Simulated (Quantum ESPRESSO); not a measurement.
# Energy mapping worked by hand: MnS (Browneite)

Aim: get Heisenberg couplings of MnS (Browneite) from the energies of collinear orders, with pencil and paper, and test them on an order left out of the fit.

Program: Quantum ESPRESSO 7.5. Level of theory: PBE; plane waves with GBRV 1.5 PBE potentials, no spin-orbit coupling. Results are calculated unless marked as measured.

## (1) The starting structure

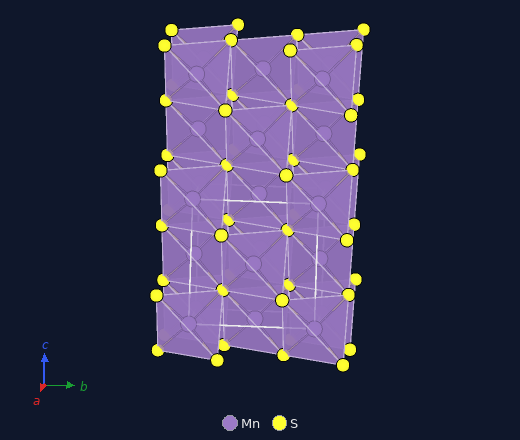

The cell as given, slightly off an axis (manganese light purple, sulfur yellow). 1×1×2 cells are drawn. This picture shows the conventional cell, with its axes. Some periodic images of atoms are drawn too.

Coordinates:

```
CELL_PARAMETERS angstrom
0.00000 2.80000 2.80000
2.80000 0.00000 2.80000
2.80000 2.80000 0.00000
ATOMIC_POSITIONS crystal
Mn 0.00000 0.00000 0.00000
S 0.25000 0.25000 0.25000
```

The cell comes from the Crystallography Open Database.

## (2) The parallel order

All energies count from this run.

ASE passes magmoms on as starting_magnetization. pw.x reads values of 1 or more as Bohr magnetons; where all are smaller, it reads them as fractions of the valence charge.

File pw.py:

```python
from ase import Atoms
from ase.calculators.espresso import Espresso, EspressoProfile

atoms = Atoms(['Mn', 'S'],
    cell=[[0.0, 2.8, 2.8],
         [2.8, 0.0, 2.8],
         [2.8, 2.8, 0.0]],
    scaled_positions=[[0.0, 0.0, 0.0],
         [0.25, 0.25, 0.25]],
    pbc=True,
    magmoms=[4.5, 0.0])
input_data = {
    'control': {'calculation': 'scf', 'prefix': 'pwscf', 'outdir': './tmp', 'disk_io': 'nowf'},
    'system': {'ecutwfc': 40.0, 'ecutrho': 280.0, 'nbnd': 19, 'occupations': 'smearing', 'smearing': 'fd', 'degauss': 0.00734986, 'nspin': 2},
    'electrons': {'conv_thr': 4e-09, 'electron_maxstep': 150, 'mixing_beta': 0.3},
}
atoms.calc = Espresso(
    profile=EspressoProfile(command='mpirun -n 2 pw.x -nk 2', pseudo_dir='pseudo'),
    pseudopotentials={'Mn': 'mn_pbe_v1.5.uspp.F.UPF', 'S': 's_pbe_v1.4.uspp.F.UPF'},
    input_data=input_data,
    kpts=(6, 6, 6),
    koffset=(0, 0, 0))
atoms.get_potential_energy()
energy = atoms.calc.results['free_energy']
print(f'free energy: {energy:.6f} eV')
print('site moments (muB):', atoms.get_magnetic_moments().round(3))
```

File espresso.pwi:

```
&CONTROL
   calculation      = 'scf'
   outdir           = './tmp'
   prefix           = 'pwscf'
   disk_io          = 'nowf'
   pseudo_dir       = 'pseudo'
/
&SYSTEM
   nbnd             = 19
   ecutwfc          = 40.0
   ecutrho          = 280.0
   occupations      = 'smearing'
   degauss          = 0.00734986
   smearing         = 'fd'
   nspin            = 2
   starting_magnetization(1) = 4.5
   starting_magnetization(2) = 0.0
   ntyp             = 2
   nat              = 2
   ibrav            = 0
/
&ELECTRONS
   electron_maxstep = 150
   conv_thr         = 4e-09
   mixing_beta      = 0.3
/
&IONS
/
&CELL
/
&FCP
/
&RISM
/
ATOMIC_SPECIES
Mn  54.938044 mn_pbe_v1.5.uspp.F.UPF
S  32.06 s_pbe_v1.4.uspp.F.UPF

K_POINTS automatic
6 6 6  0 0 0

CELL_PARAMETERS angstrom
0.00000000000000 2.80000000000000 2.80000000000000
2.80000000000000 0.00000000000000 2.80000000000000
2.80000000000000 2.80000000000000 0.00000000000000

ATOMIC_POSITIONS angstrom
Mn  0.0000000000 0.0000000000 0.0000000000  
S  1.4000000000 1.4000000000 1.4000000000
```

The run is started by

```console
$ OMP_NUM_THREADS=1 python3 pw.py > pw.log
```

The log of the run:

```text
free energy: -3202.520849 eV
site moments (muB): [4.136 0.112]
--- espresso.pwo ---
Program PWSCF v.7.5 starts
     [... lines left out ...]
     number of atoms/cell      =            2
     [... lines left out ...]
     number of electrons       =        21.00
     number of Kohn-Sham states=           19
     kinetic-energy cutoff     =      40.0000  Ry
     charge density cutoff     =     280.0000  Ry
     scf convergence threshold =      4.0E-09
     [... lines left out ...]
     24 Sym. Ops. (no inversion) found
     [... lines left out ...]
     number of k points=    16  Fermi-Dirac smearing, width (Ry)=  0.0073
     [... lines left out ...]
     iteration # 10     ecut=    40.00 Ry     beta= 0.30
     [... lines left out ...]
     Magnetic moment per site  (integrated on atomic sphere of radius R)
     atom   1 (R=0.253)  charge= 12.9428  magn=  4.1355
     atom   2 (R=0.253)  charge=  4.2147  magn=  0.1122
     [... lines left out ...]
     the Fermi energy is     7.4284 ev
!    total energy              =    -235.38096153 Ry
     estimated scf accuracy    <          2.9E-09 Ry
     smearing contrib. (-TS)   =      -0.00193877 Ry
     [... lines left out ...]
     total magnetization       =     4.87 Bohr mag/cell
     absolute magnetization    =     4.87 Bohr mag/cell
     convergence has been achieved in  10 iterations
   JOB DONE.
```

The job ended after 16 s (2 MPI ranks of Intel Xeon Platinum 8175M at 2.50GHz (Skylake/Cascade Lake), shared host; peak memory 0.3 GiB; 30 s of CPU time).

Spin moment in the atom's sphere by atom:

| atom | spin moment in the atom's sphere (μB) |
| --- | --- |
| Mn1 | 4.14 |
| S2 | 0.11 |

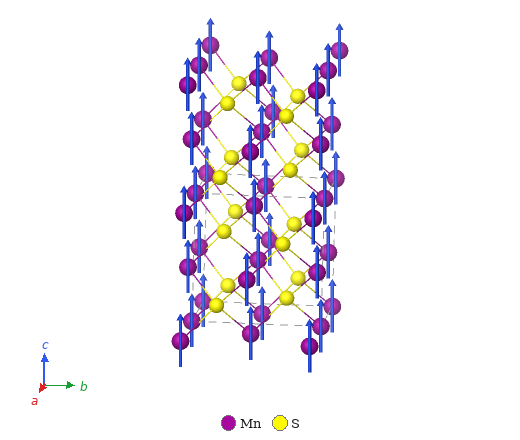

Spin moment in the atom's sphere as arrows, the longest 4.14 μB. Up and down stand for the sign. Arrows give size and sign along the axis of quantisation, drawn up and down the page. Bonds to atoms that aren't drawn are left out. 2×1×2 conventional cells are drawn. Some periodic images of atoms are drawn too.

Read from the output:

- smearing term TS: 0.02638 eV
- magnetization: 4.867 μB
- absolute magnetization: 4.867 μB
- final state: ferromagnetic

## (3) The orders used for the fit

The other orders were run with the same settings, on meshes that hold the same points. Free energies are divided by the number of Mn atoms; q is in fractions of the reciprocal vectors of the first run's cell.

| order | atoms | mesh | free energy (eV) | eV per Mn | largest moment (μB) |
| --- | --- | --- | --- | --- | --- |
| F + | 2 | 6×6×6 | -3202.5211 | -3202.5211 | 4.14 |
| AF q=(0,1/2,1/2) +- | 4 | 6×3×6 | -6405.6009 | -3202.8004 | 3.99 |

## (4) Counting neighbours

With E = −Σ J e_i·e_j over ordered pairs of unit vectors, turning a neighbour from parallel to opposed costs 2J a Mn atom. So an order lies 2 Σ n J over the parallel one, n being the opposed neighbours in each shell.

| shell | distance (Å) | neighbours | opposed in AF q=(0,1/2,1/2) +- | opposed in AF q=(0,0,1/2) +- |
| --- | --- | --- | --- | --- |
| J1 | 3.96 | 12 | 8 | 6 |
| J2 | 5.60 | 6 | 0 | 6 |

Only J1 is kept, as an effective coupling that takes up all reversed shells.

## (5) Solving

```
2 × 8 × J1 = -279.3 meV    (AF q=(0,1/2,1/2) +-)
J1 = -17.46 meV
```

## (6) The test

The couplings now give the orders that were left out:

```
2 × 6 × (-17.46) = -209.5 meV    (AF q=(0,0,1/2) +-)
```

The runs themselves:

| order | atoms | mesh | free energy (eV) | eV per Mn | largest moment (μB) | over the parallel order (meV) | foretold (meV) |
| --- | --- | --- | --- | --- | --- | --- | --- |
| AF q=(0,0,1/2) +- | 4 | 6×6×3 | -6405.4729 | -3202.7365 | 4.03 | -215.3 | -209.5 |

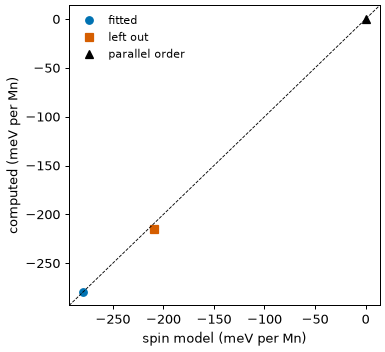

Computed energies of the orders against the model; the dashed line marks agreement.

## (7) Results

```yaml
effective_j1_mn_mn_at_3p96_a: -17.5 meV
largest_miss_on_the_orders_left_out: 5.8 meV
```

**Reading.** The model misses the order left out by 5.8 meV, 2.1 % of the largest energy difference, so it holds on this test. The largest moment changes by 3.6 % between the orders. Shells that were dropped are folded into the couplings or show in the miss. Energies are free energies at an electronic temperature of 1160 K, which lowers moments and differences where the moments are itinerant. No Hubbard term acts here. In such compounds local and semilocal functionals without one often delocalise the d electrons, and can shrink or lose moments and miss the size, sign and order of the couplings.

[Logs and program files are shortened in this print: banners, set-up blocks, solver, clock and traceback lines can be left out without a mark of their own.]

[Logs are printed without paths, hosts, clocks, repeated set-up lines and the standing remarks that a program may print on its own settings, such as how far it seeks lower states.]

[Hosts, paths, dates, database ids (printed as entryN), source tags and the programs' standing remarks are cut or masked in the printed files.]

[Where a cell is said to come from a database of computed structures, the database is the Materials Project.]
